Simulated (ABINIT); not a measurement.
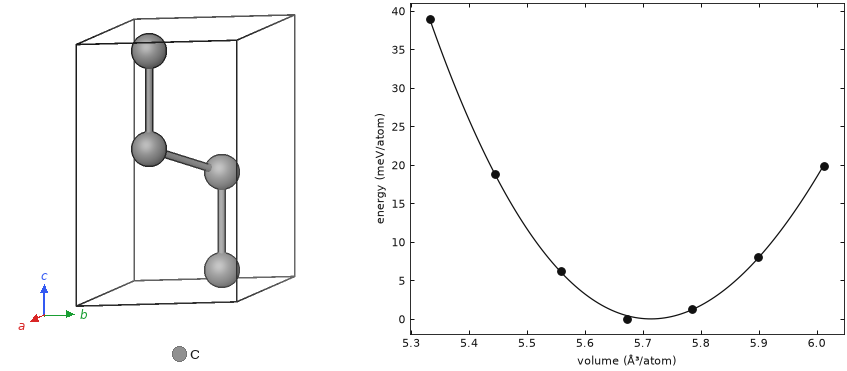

Plotted: energy against volume for C, space group P6_3/mmc (No. 194). The conventional cell is drawn beside the plot.

Cell as given: a = 2.522 Å, b = 2.522 Å, c = 4.119 Å, α = 90.00°, β = 90.00°, γ = 120.00°; 4 atoms.

Method: plane-wave DFT, no spin polarisation; energies at scaled volumes of the given cell, shape and fractions fixed, counted from the fit's minimum, third-order Birch-Murnaghan fit (ABINIT 10.8.3). Level: PBE.

- k mesh: 12×12×7
- occupations: Fermi–Dirac
- smearing width: 0.05 eV
- potentials: JTH PAW PBE v2.0
- wave cutoff: 517 eV
- program settings: ecut fine grid 1034.03 eV

### What equilibrium volume and bulk modulus follow from the curve?

A third-order Birch–Murnaghan fit gives V0 = 5.71 Å³/atom, B0 = 442 GPa and B′ = 3.4.

Note: pressures at fixed basis lie under the slope of the energies; shape and atomic fractions are frozen while scaling, which makes layered, chain and framework solids too stiff.

Time and hardware: the PBE equation of state behind this (4 atoms in its input) needed 1.7 min of wall time on one thread of Intel Xeon at 2.7 GHz. Command: `abinit run.abi > log 2>&1`. The host was shared with other jobs.
